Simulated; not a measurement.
# Preparing SiO2 (P3_121) as a host crystal, part 2 of 2

Aim: the runs on the perfect crystal SiO2 (P3_121) that a defect calculation needs first.

Plane-wave PAW DFT, PBEsol; relaxation of the host's cell and atoms; PAW set soft_1 (the session's first sound run).

So far. Step 3 (Dielectric tensors of the host): The principal values of the electronic dielectric tensor are 2.49, 2.49 and 2.52. The principal values of the static dielectric tensor are 4.63, 4.63 and 4.85.

## 4. Defect free supercell relaxed in its symmetry

This step: plane-wave PAW DFT, PBEsol; relaxation of the defect-free supercell in its symmetry; PAW set soft_1.

System of this step: SiO2 (P3_121). The cell holds 72 atoms: 24 Si and 48 O. Its edges and angles: a = 9.897 Å, b = 9.897 Å, c = 10.883 Å, α = 90.0°, β = 90.0°, γ = 120.0°.

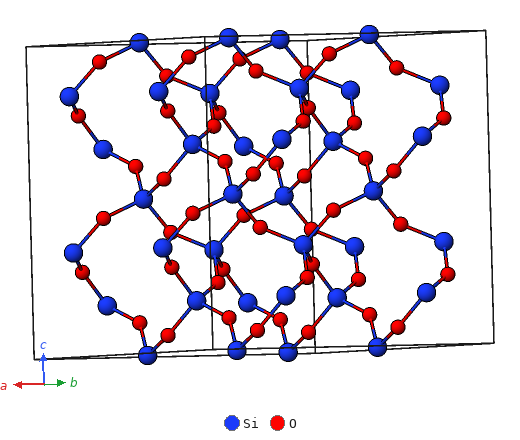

The cell of this step (silicon blue, oxygen red). Some periodic images of atoms are drawn too.

The input, pristine.symmetric/input.yaml:

```yaml
crystal:
  lattice:
    - [9.8968061413, 0.0, 0.0]
    - [-4.9484030706, 8.5708855347, 0.0]
    - [0.0, 0.0, 10.8826431829]
  atoms:
    - { symbol: Si, position: [0.2648580188, 0.2648580188, 0.0] }
    - { symbol: Si, position: [0.0, 0.2351419812, 0.3333333334] }
    - { symbol: Si, position: [0.2351419812, 0.0, 0.1666666666] }
    - { symbol: O, position: [0.1335417492, 0.2062430087, 0.3926937794] }
    - { symbol: O, position: [0.2937569913, 0.4272987405, 0.0593604461] }
    - { symbol: O, position: [0.0727012595, 0.3664582508, 0.2260271128] }
    - { symbol: O, position: [0.2062430087, 0.1335417492, 0.1073062206] }
    - { symbol: O, position: [0.3664582508, 0.0727012595, 0.2739728872] }
    - { symbol: O, position: [0.4272987405, 0.2937569913, 0.4406395539] }
    - { symbol: Si, position: [0.2648580188, 0.2648580188, 0.5] }
    - { symbol: Si, position: [0.0, 0.2351419812, 0.8333333333] }
    - { symbol: Si, position: [0.2351419812, 0.0, 0.6666666666] }
    - { symbol: O, position: [0.1335417492, 0.2062430087, 0.8926937794] }
    - { symbol: O, position: [0.2937569913, 0.4272987405, 0.5593604461] }
    - { symbol: O, position: [0.0727012595, 0.3664582508, 0.7260271128] }
    - { symbol: O, position: [0.2062430087, 0.1335417492, 0.6073062205] }
    - { symbol: O, position: [0.3664582508, 0.0727012595, 0.7739728872] }
    - { symbol: O, position: [0.4272987405, 0.2937569913, 0.9406395539] }
    - { symbol: Si, position: [0.2648580188, 0.7648580188, 0.0] }
    - { symbol: Si, position: [0.0, 0.7351419812, 0.3333333334] }
    - { symbol: Si, position: [0.2351419812, 0.5, 0.1666666666] }
    - { symbol: O, position: [0.1335417492, 0.7062430087, 0.3926937794] }
    - { symbol: O, position: [0.2937569913, 0.9272987405, 0.0593604461] }
    - { symbol: O, position: [0.0727012595, 0.8664582508, 0.2260271128] }
    - { symbol: O, position: [0.2062430087, 0.6335417492, 0.1073062206] }
    - { symbol: O, position: [0.3664582508, 0.5727012595, 0.2739728872] }
    - { symbol: O, position: [0.4272987405, 0.7937569913, 0.4406395539] }
    - { symbol: Si, position: [0.2648580188, 0.7648580188, 0.5] }
    - { symbol: Si, position: [0.0, 0.7351419812, 0.8333333333] }
    - { symbol: Si, position: [0.2351419812, 0.5, 0.6666666666] }
    - { symbol: O, position: [0.1335417492, 0.7062430087, 0.8926937794] }
    - { symbol: O, position: [0.2937569913, 0.9272987405, 0.5593604461] }
    - { symbol: O, position: [0.0727012595, 0.8664582508, 0.7260271128] }
    - { symbol: O, position: [0.2062430087, 0.6335417492, 0.6073062205] }
    - { symbol: O, position: [0.3664582508, 0.5727012595, 0.7739728872] }
    - { symbol: O, position: [0.4272987405, 0.7937569913, 0.9406395539] }
    - { symbol: Si, position: [0.7648580188, 0.2648580188, 0.0] }
    - { symbol: Si, position: [0.5, 0.2351419812, 0.3333333334] }
    - { symbol: Si, position: [0.7351419812, 0.0, 0.1666666666] }
    - { symbol: O, position: [0.6335417492, 0.2062430087, 0.3926937794] }
    - { symbol: O, position: [0.7937569913, 0.4272987405, 0.0593604461] }
    - { symbol: O, position: [0.5727012595, 0.3664582508, 0.2260271128] }
    - { symbol: O, position: [0.7062430087, 0.1335417492, 0.1073062206] }
    - { symbol: O, position: [0.8664582508, 0.0727012595, 0.2739728872] }
    - { symbol: O, position: [0.9272987405, 0.2937569913, 0.4406395539] }
    - { symbol: Si, position: [0.7648580188, 0.2648580188, 0.5] }
    - { symbol: Si, position: [0.5, 0.2351419812, 0.8333333333] }
    - { symbol: Si, position: [0.7351419812, 0.0, 0.6666666666] }
    - { symbol: O, position: [0.6335417492, 0.2062430087, 0.8926937794] }
    - { symbol: O, position: [0.7937569913, 0.4272987405, 0.5593604461] }
    - { symbol: O, position: [0.5727012595, 0.3664582508, 0.7260271128] }
    - { symbol: O, position: [0.7062430087, 0.1335417492, 0.6073062205] }
    - { symbol: O, position: [0.8664582508, 0.0727012595, 0.7739728872] }
    - { symbol: O, position: [0.9272987405, 0.2937569913, 0.9406395539] }
    - { symbol: Si, position: [0.7648580188, 0.7648580188, 0.0] }
    - { symbol: Si, position: [0.5, 0.7351419812, 0.3333333334] }
    - { symbol: Si, position: [0.7351419812, 0.5, 0.1666666666] }
    - { symbol: O, position: [0.6335417492, 0.7062430087, 0.3926937794] }
    - { symbol: O, position: [0.7937569913, 0.9272987405, 0.0593604461] }
    - { symbol: O, position: [0.5727012595, 0.8664582508, 0.2260271128] }
    - { symbol: O, position: [0.7062430087, 0.6335417492, 0.1073062206] }
    - { symbol: O, position: [0.8664582508, 0.5727012595, 0.2739728872] }
    - { symbol: O, position: [0.9272987405, 0.7937569913, 0.4406395539] }
    - { symbol: Si, position: [0.7648580188, 0.7648580188, 0.5] }
    - { symbol: Si, position: [0.5, 0.7351419812, 0.8333333333] }
    - { symbol: Si, position: [0.7351419812, 0.5, 0.6666666666] }
    - { symbol: O, position: [0.6335417492, 0.7062430087, 0.8926937794] }
    - { symbol: O, position: [0.7937569913, 0.9272987405, 0.5593604461] }
    - { symbol: O, position: [0.5727012595, 0.8664582508, 0.7260271128] }
    - { symbol: O, position: [0.7062430087, 0.6335417492, 0.6073062205] }
    - { symbol: O, position: [0.8664582508, 0.5727012595, 0.7739728872] }
    - { symbol: O, position: [0.9272987405, 0.7937569913, 0.9406395539] }
basis:
  ecutwfc: 420
  xc_grid: 2
hamiltonian:
  xc: pbesol
  pseudopotentials: { kind: paw, paw: { folder: soft_1 }, xc_functional: pbe }
kpoints:
  mp_grid: { grid: [1, 1, 1] }
scf:
  occupations: { method: fermi_dirac, width: 0.01 }
  max_iter: 100
  lower_state_search: "off"
output:
  forces: true
relax:
  f_tol: 0.015
  max_steps: 60
  escape_saddle: false
checkpoint:
  write: "../pristine.symmetric.run"
  compress: false
  write_wavefunctions: false
  write_every: 100000
```

Launch:

```console
dft run input.yaml --threads 32 --pin off --max-ram 84787MiB --backend cuda --events-out ev --progress --plain --runs-dir out --max-vram 78GiB
```

Numbers of over 12 decimals in the logs are rounded to 6 here.

The program printed:

```text
[...]
device memory: the entry about to start is reckoned to put 3.1 GiB on a device that reports 182.5 GiB free (of which the cap on the GPU budget leaves the run 78.0 GiB)
GPU FFT provider: cuFFT
GPU libraries: cuBLAS 13.8.1, cuFFT 12.4.0, cuSOLVER 12.3.2
GPU matrix products: emulated (plane waves: as basis.precision tells), large ones in fixed point in workspaces of 1.00 GiB
Crystal: 72 atoms, lattice volume = 923.114 Å³
Basis set: ecut = 420 eV, 18049 PW (Γ), exchange–correlation on 144×144×150 points (8 copies of the dense FFT grid, shifted against one another)
Bands: 264, of which v1, the nominal top of the filled ones, is band 192 counted from 1 (191 counted from 0)
Symmetry: 48 space group operations
[...]
k-points: 1
[...]
GPU buffer pool allocated for 388800 grid points (all kernels)
GPU transforms: local potential and band sums: pruned to the plane-wave sphere, on 72×72×75
[...]
SCF iter   1: F=—  HF=-41953.548168 eV  |Δ(HF+E_count)|=         —  Δρ=1.22e-1  dr2=1.24e2  Hψ=1180
[...]
SCF iter   8: F=-41918.967892 eV  HF=-41918.967892 eV  |Δ(HF+E_count)|=   3.50e-6  Δρ=2.86e-6  dr2=7.73e-8  Hψ=679
SCF 1 converged in 8 iterations: F = -41918.967892 eV  dr2 = 7.73e-8
[...]
relax step   1: F+E_penalty+E_count = -41918.96789214 eV  Δ(F+E_penalty+E_count) = +0.000e0 eV  max|allowed force component| = 6.621e-3 eV/Å  Δτ_max = 0.0000 Å  (8 SCF iters, dr2 threshold 5.63e-6 eV, accepted)
[...]
SCF iter   3: F=-41918.967892 eV  HF=-41918.967892 eV  |Δ(HF+E_count)|=   5.14e-8  Δρ=6.90e-7  dr2=4.49e-9  Hψ=652
SCF 2 converged in 3 iterations: F = -41918.967892 eV  dr2 = 4.49e-9
relax step   2: F+E_penalty+E_count = -41918.96789233 eV  Δ(F+E_penalty+E_count) = -1.803e-7 eV  max|allowed force component| = 6.603e-3 eV/Å  Δτ_max = 0.0000 Å  (3 SCF iters, accepted)
SCF converged after 3 iterations
Free energy (F): -41918.967892 eV
[...]
Internal energy: -41918.967892 eV  (E = F + TS)
E sigma→0 (E₀):  -41918.967892 eV
Fermi energy:    5.095746 eV
[...]
--- Forces (eV/Å), atoms counted from 1 ---
  atom   1  Si    -0.00067391    -0.00116725    -0.00000000
  atom   2  Si    -0.00067391     0.00116725    -0.00000000
  atom   3  Si     0.00134783    -0.00000000     0.00000000
  atom   4  O     -0.00107374    -0.00660346     0.00604588
  atom   5  O      0.00625563     0.00237184     0.00604588
  atom   6  O     -0.00518189     0.00423161     0.00604588
  [... 66 more lines of this table ...]
  max |Σ_I F_I| component: 1.91e-17 eV/Å
--- Relaxed structure (2 steps of the walk, 2 accepted, 0 SCFs on fresh bases) ---
  F+E_penalty+E_count = -41918.96789233 eV   max|allowed force component| = 6.603e-3 eV/Å
  atoms:
    - { symbol: Si, position: [0.2648580188, 0.2648580188, -7.485010552973905e-18] }
    - { symbol: Si, position: [1.3877787807814457e-17, 0.2351419812, 0.333333] }
    - { symbol: Si, position: [0.235142, 0.0, 0.166667] }
    - { symbol: O, position: [0.1335417492, 0.2062430087, 0.392694] }
    - { symbol: O, position: [0.2937569913, 0.4272987405, 0.059360] }
    - { symbol: O, position: [0.072701, 0.3664582508, 0.226027] }
  [... 66 more lines of this table ...]
```

Wall time 2.4 s (1 × NVIDIA GB200 with 32 threads of Arm Neoverse V2, shared host); peak memory 0.93 GiB; 4.5 s of CPU time.

Hardly anything moved in the relaxation; the energy changed by under 0.2 meV an atom.

## 5. Defect free supercell relaxed from displaced atoms

This step: plane-wave PAW DFT, PBEsol; relaxation of the defect-free supercell from random displacements, a test of the host's stability; PAW set soft_1.

pristine.rattled/input.yaml, as its differences from pristine.symmetric/input.yaml of step 4:

```diff
@@ -94,6 +94,6 @@
   f_tol: 0.015
-  max_steps: 60
-  escape_saddle: false
+  max_steps: 120
+  random_displacement: { amplitude: 0.06, seed: 1524 }
 checkpoint:
-  write: "../pristine.symmetric.run"
+  write: "../pristine.rattled.run"
   compress: false
```

The program printed:

```text
[...]
Crystal: 72 atoms, lattice volume = 923.114 Å³
Basis set: ecut = 420 eV, 18049 PW (Γ), exchange–correlation on 144×144×150 points (8 copies of the dense FFT grid, shifted against one another)
Bands: 264, of which v1, the nominal top of the filled ones, is band 192 counted from 1 (191 counted from 0)
Symmetry: 1 space group operations
k-points: 1
[...]
SCF iter   1: F=—  HF=-41950.290653 eV  |Δ(HF+E_count)|=         —  Δρ=1.23e-1  dr2=1.27e2  Hψ=1182
[...]
SCF iter   2: F=—  HF=-41915.604029 eV  |Δ(HF+E_count)|=    3.47e1  Δρ=4.29e-2  dr2=7.22e0  Hψ=645
[...]
SCF iter   9: F=-41914.688982 eV  HF=-41914.688982 eV  |Δ(HF+E_count)|=   2.15e-5  Δρ=1.25e-5  dr2=1.07e-6  Hψ=978
SCF 1 converged in 9 iterations: F = -41914.688982 eV  dr2 = 1.07e-6
[...]
relax step   1: F+E_penalty+E_count = -41914.68898221 eV  Δ(F+E_penalty+E_count) = +0.000e0 eV  max|allowed force component| = 5.218e0 eV/Å  Δτ_max = 0.0000 Å  (9 SCF iters, dr2 threshold 5.63e-6 eV, accepted)
[...]
relax step   2: F+E_penalty+E_count = -41917.16740137 eV  Δ(F+E_penalty+E_count) = -2.478e0 eV  max|allowed force component| = 3.291e0 eV/Å  Δτ_max = 0.0395 Å  (5 SCF iters, dr2 threshold 1.00e-4 eV, accepted)
relax step   3: F+E_penalty+E_count = -41918.96125917 eV  Δ(F+E_penalty+E_count) = -1.794e0 eV  max|allowed force component| = 5.846e-2 eV/Å  Δτ_max = 0.0673 Å  (6 SCF iters, dr2 threshold 1.00e-4 eV, accepted)
relax step   4: F+E_penalty+E_count = -41918.96128018 eV  Δ(F+E_penalty+E_count) = -2.101e-5 eV  max|allowed force component| = 5.822e-2 eV/Å  Δτ_max = 0.0000 Å  (5 SCF iters, accepted)
[...]
SCF iter   1: F=—  HF=-41918.978679 eV  |Δ(HF+E_count)|=         —  Δρ=2.29e-3  dr2=3.40e-2  Hψ=689
[...]
SCF iter   2: F=—  HF=-41918.969433 eV  |Δ(HF+E_count)|=   9.25e-3  Δρ=1.19e-3  dr2=9.05e-3  Hψ=310
[...]
SCF iter   7: F=-41918.968165 eV  HF=-41918.968165 eV  |Δ(HF+E_count)|=   9.42e-8  Δρ=2.69e-6  dr2=5.29e-8  Hψ=1035
SCF 5 converged in 7 iterations: F = -41918.968165 eV  dr2 = 5.29e-8
[...]
relax step   5: F+E_penalty+E_count = -41918.96816540 eV  Δ(F+E_penalty+E_count) = -6.885e-3 eV  max|allowed force component| = 3.056e-3 eV/Å  Δτ_max = 0.0278 Å  (7 SCF iters, accepted)
SCF converged after 7 iterations
Free energy (F): -41918.968165 eV
[...]
Internal energy: -41918.968165 eV  (E = F + TS)
E sigma→0 (E₀):  -41918.968165 eV
Fermi energy:    5.096668 eV
[...]
--- Forces (eV/Å), atoms counted from 1 ---
  atom   1  Si     0.00068412     0.00159313    -0.00037601
  atom   2  Si     0.00010300    -0.00095328    -0.00082594
  atom   3  Si    -0.00107169    -0.00027963    -0.00011244
  atom   4  O      0.00072133    -0.00293518     0.00072437
  atom   5  O      0.00171148     0.00095358    -0.00032643
  atom   6  O      0.00062308    -0.00152835    -0.00032862
  [... 66 more lines of this table ...]
  max |Σ_I F_I| component: 1.06e-5 eV/Å
--- Relaxed structure (5 steps of the walk, 5 accepted, 0 SCFs on fresh bases) ---
  F+E_penalty+E_count = -41918.96816540 eV   max|allowed force component| = 3.056e-3 eV/Å
  atoms:
    - { symbol: Si, position: [0.264097, 0.264259, 0.000386] }
    - { symbol: Si, position: [-6.415747430295327e-5, 0.235085, 0.333739] }
    - { symbol: Si, position: [0.234728, -0.000450, 0.167012] }
    - { symbol: O, position: [0.133663, 0.206547, 0.393128] }
    - { symbol: O, position: [0.293064, 0.426631, 0.059883] }
    - { symbol: O, position: [0.072408, 0.366868, 0.226793] }
  [... 66 more lines of this table ...]
```

Elapsed: 4.9 s, on 1 × NVIDIA GB200 with 32 threads; peak memory 0.88 GiB; 11 s of CPU time.

Relaxation path:

```
step  energy less that of the first step (eV)  largest force component (eV/Å)
   1                                   0.0000                          5.2183
   2                                  -2.4784                          3.2912
   3                                  -4.2723                          0.0585
   4                                  -4.2723                          0.0582
   5                                  -4.2792                          0.0031
```

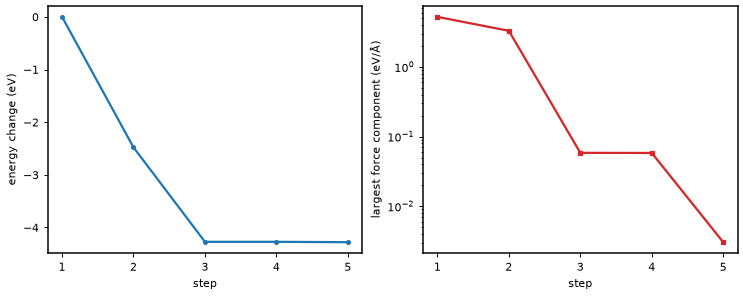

Energy and largest force along the relaxation.

The atoms that moved most (Å, from the sites as typed, ahead of the random displacement, the mean shift of all atoms taken out):

```
atom      dx      dy      dz  length
 O71   0.010  -0.001  -0.004   0.011
 O44   0.008   0.002  -0.004   0.009
 O14   0.007   0.002   0.005   0.009
  O6  -0.004   0.007   0.004   0.009
 O59   0.008  -0.003   0.002   0.008
 O51   0.001   0.006   0.005   0.008
 O61  -0.003  -0.006  -0.004   0.008
 O43   0.005  -0.004  -0.004   0.008
```

The relaxation ends 59 meV an atom lower than the displaced start, with a largest force component of 0.0031 eV/Å.

## 6. Host on a dense mesh

This step: plane-wave PAW DFT, PBEsol; single point of the defect-free host, a test of the k-point sampling; PAW set soft_1.

System of this step: SiO2 (P3_121). It takes space group P3_121 (No. 152, trigonal). Conventional cell: a = 4.948 Å, b = 4.948 Å, c = 5.441 Å, α = 90.00°, β = 90.00°, γ = 120.00°. Si has 4 O at 1.62 Å nearest. Nearest to O lie 2 Si at 1.62 Å. Farther neighbours and most contacts between anions are not listed.

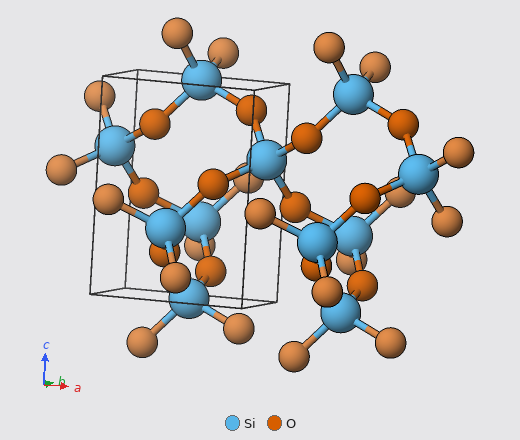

The cell of this step (silicon blue, oxygen orange). 2×1×1 cells are drawn. Some periodic images of atoms are drawn too.

The input, dense/input.yaml:

```yaml
crystal:
  lattice:
    - [4.9484030706, 0.0, 0.0]
    - [-2.4742015353, 4.2854427673, 0.0]
    - [0.0, 0.0, 5.4413215915]
  atoms:
    - { symbol: Si, position: [0.5297160375, 0.5297160375, 0.0] }
    - { symbol: Si, position: [0.0, 0.4702839625, 0.6666666667] }
    - { symbol: Si, position: [0.4702839625, 0.0, 0.3333333333] }
    - { symbol: O, position: [0.2670834984, 0.4124860174, 0.7853875589] }
    - { symbol: O, position: [0.5875139826, 0.854597481, 0.1187208922] }
    - { symbol: O, position: [0.145402519, 0.7329165016, 0.4520542255] }
    - { symbol: O, position: [0.4124860174, 0.2670834984, 0.2146124411] }
    - { symbol: O, position: [0.7329165016, 0.145402519, 0.5479457745] }
    - { symbol: O, position: [0.854597481, 0.5875139826, 0.8812791078] }
basis:
  ecutwfc: 420
  xc_grid: 2
hamiltonian:
  xc: pbesol
  pseudopotentials: { kind: paw, paw: { folder: soft_1 }, xc_functional: pbe }
kpoints:
  mp_grid: { grid: [7, 7, 5] }
scf:
  occupations: { method: fermi_dirac, width: 0.01 }
  max_iter: 100
  lower_state_search: "off"
checkpoint:
  write: "../dense.run"
  compress: false
  write_wavefunctions: false
  write_every: 100000
```

Launch:

```console
dft run input.yaml --threads 32 --pin off --max-ram 84787MiB --backend cpu --events-out ev --progress --plain --runs-dir out
```

The program printed:

```text
[...]
Crystal: 9 atoms, lattice volume = 115.389 Å³
Basis set: ecut = 420 eV, 2221 PW (Γ), exchange–correlation on 72×72×80 points (8 copies of the dense FFT grid, shifted against one another)
Bands: 33, of which v1, the nominal top of the filled ones, is band 24 counted from 1 (23 counted from 0)
Symmetry: 6 space group operations
[...]
k-points: 32 of 245 (time reversal used)
[...]
SCF iter   1: F=—  HF=-5244.196283 eV  |Δ(HF+E_count)|=         —  Δρ=1.22e-1  dr2=1.55e1  Hψ=5513
[...]
SCF iter   8: F=-5239.876986 eV  HF=-5239.876986 eV  |Δ(HF+E_count)|=   7.15e-7  Δρ=3.06e-6  dr2=1.18e-8  Hψ=2488
SCF 1 converged in 8 iterations: F = -5239.876986 eV  dr2 = 1.18e-8
[...]
SCF converged after 8 iterations
Free energy (F): -5239.876986 eV
[...]
Internal energy: -5239.876986 eV  (E = F + TS)
E sigma→0 (E₀):  -5239.876986 eV
Fermi energy:    5.114849 eV
[...]
```

Run time: 1.3 s. Hardware: 32 threads; peak memory 0.37 GiB; 13 s of CPU time.

## 7. Defect free supercell at the zone centre

System of this step: SiO2 (P3_121). The cell holds 72 atoms: 24 Si and 48 O. Cell: a = 9.897 Å, b = 9.897 Å, c = 10.883 Å, α = 90.0°, β = 90.0°, γ = 120.0°.

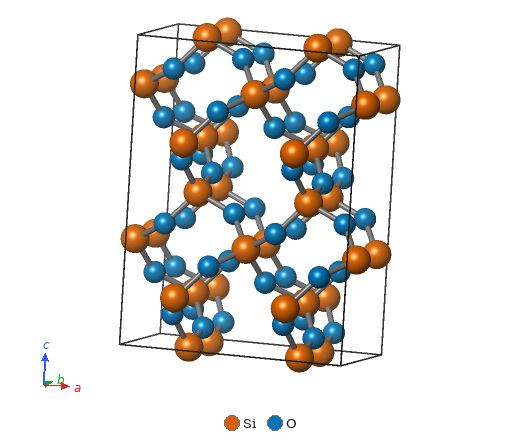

The cell of this step (silicon orange, oxygen blue). Some periodic images of atoms are drawn too.

pristine.sampling_gamma/input.yaml, as its differences from pristine.rattled/input.yaml of step 5:

```diff
@@ -90,10 +90,4 @@
   lower_state_search: "off"
-output:
-  forces: true
-relax:
-  f_tol: 0.015
-  max_steps: 120
-  random_displacement: { amplitude: 0.06, seed: 1524 }
 checkpoint:
-  write: "../pristine.rattled.run"
+  write: "../pristine.sampling_gamma.run"
   compress: false
```

Launch:

```console
dft run input.yaml --threads 32 --pin off --max-ram 84787MiB --backend cuda --events-out ev --progress --plain --runs-dir out --max-vram 78GiB
```

The program printed:

```text
[...]
GPU FFT provider: cuFFT
GPU libraries: cuBLAS 13.8.1, cuFFT 12.4.0, cuSOLVER 12.3.2
[...]
Crystal: 72 atoms, lattice volume = 923.114 Å³
Basis set: ecut = 420 eV, 18049 PW (Γ), exchange–correlation on 144×144×150 points (8 copies of the dense FFT grid, shifted against one another)
Bands: 264, of which v1, the nominal top of the filled ones, is band 192 counted from 1 (191 counted from 0)
Symmetry: 48 space group operations
[...]
k-points: 1
[...]
GPU buffer pool allocated for 388800 grid points (all kernels)
[...]
SCF iter   1: F=—  HF=-41953.548167 eV  |Δ(HF+E_count)|=         —  Δρ=1.22e-1  dr2=1.24e2  Hψ=1180
[...]
SCF iter   8: F=-41918.967892 eV  HF=-41918.967892 eV  |Δ(HF+E_count)|=   3.41e-6  Δρ=3.07e-6  dr2=8.49e-8  Hψ=678
SCF 1 converged in 8 iterations: F = -41918.967892 eV  dr2 = 8.49e-8
[...]
SCF converged after 8 iterations
Free energy (F): -41918.967892 eV
[...]
Internal energy: -41918.967892 eV  (E = F + TS)
E sigma→0 (E₀):  -41918.967892 eV
Fermi energy:    5.095742 eV
[...]
```

It took 1.5 s on 1 × NVIDIA GB200 with 32 threads; peak memory 0.93 GiB.

## 8. Summary of results

| Quantity | Value |
| --- | --- |
| primitive cell vectors, lengths | 4.948, 4.948, 5.441 Å |
| electronic dielectric constant | principal values (2.49, 2.49, 2.52) |
| static dielectric constant | principal values (4.63, 4.63, 4.85) |
| gap on the k-mesh of the response run (PBEsol) | 5.72 eV |
| supercell relaxed in its symmetry less the displaced and relaxed one | 0.000 eV |
| energy an atom at the zone centre alone less that on the dense mesh | 0.001 eV |

In words: Step 5: The energy fell by 4.279 eV from the randomly displaced start; against the sites as typed, O71 ends farthest off, by 0.01 Å, once the mean shift is taken out. The displaced cell ends within 0.01 eV of the symmetric one relaxed in its symmetry, so no lower structure shows in this supercell. The k-mesh can miss the band edges, so this gap is an upper bound at this level. All at zero temperature.

[Logs are printed without paths, hosts, clocks, repeated set-up lines and the standing remarks that a program may print on its own settings, such as how far it seeks lower states.]

[Hosts, paths, dates, database ids (printed as entryN), source tags and the programs' standing remarks are cut or masked in the printed files.]

[Runs of the host that timed out are not shown.]

[For some hosts the program warned that the k-mesh of the response run may be too coarse for force constants and the static dielectric constant; such warnings are not always shown.]
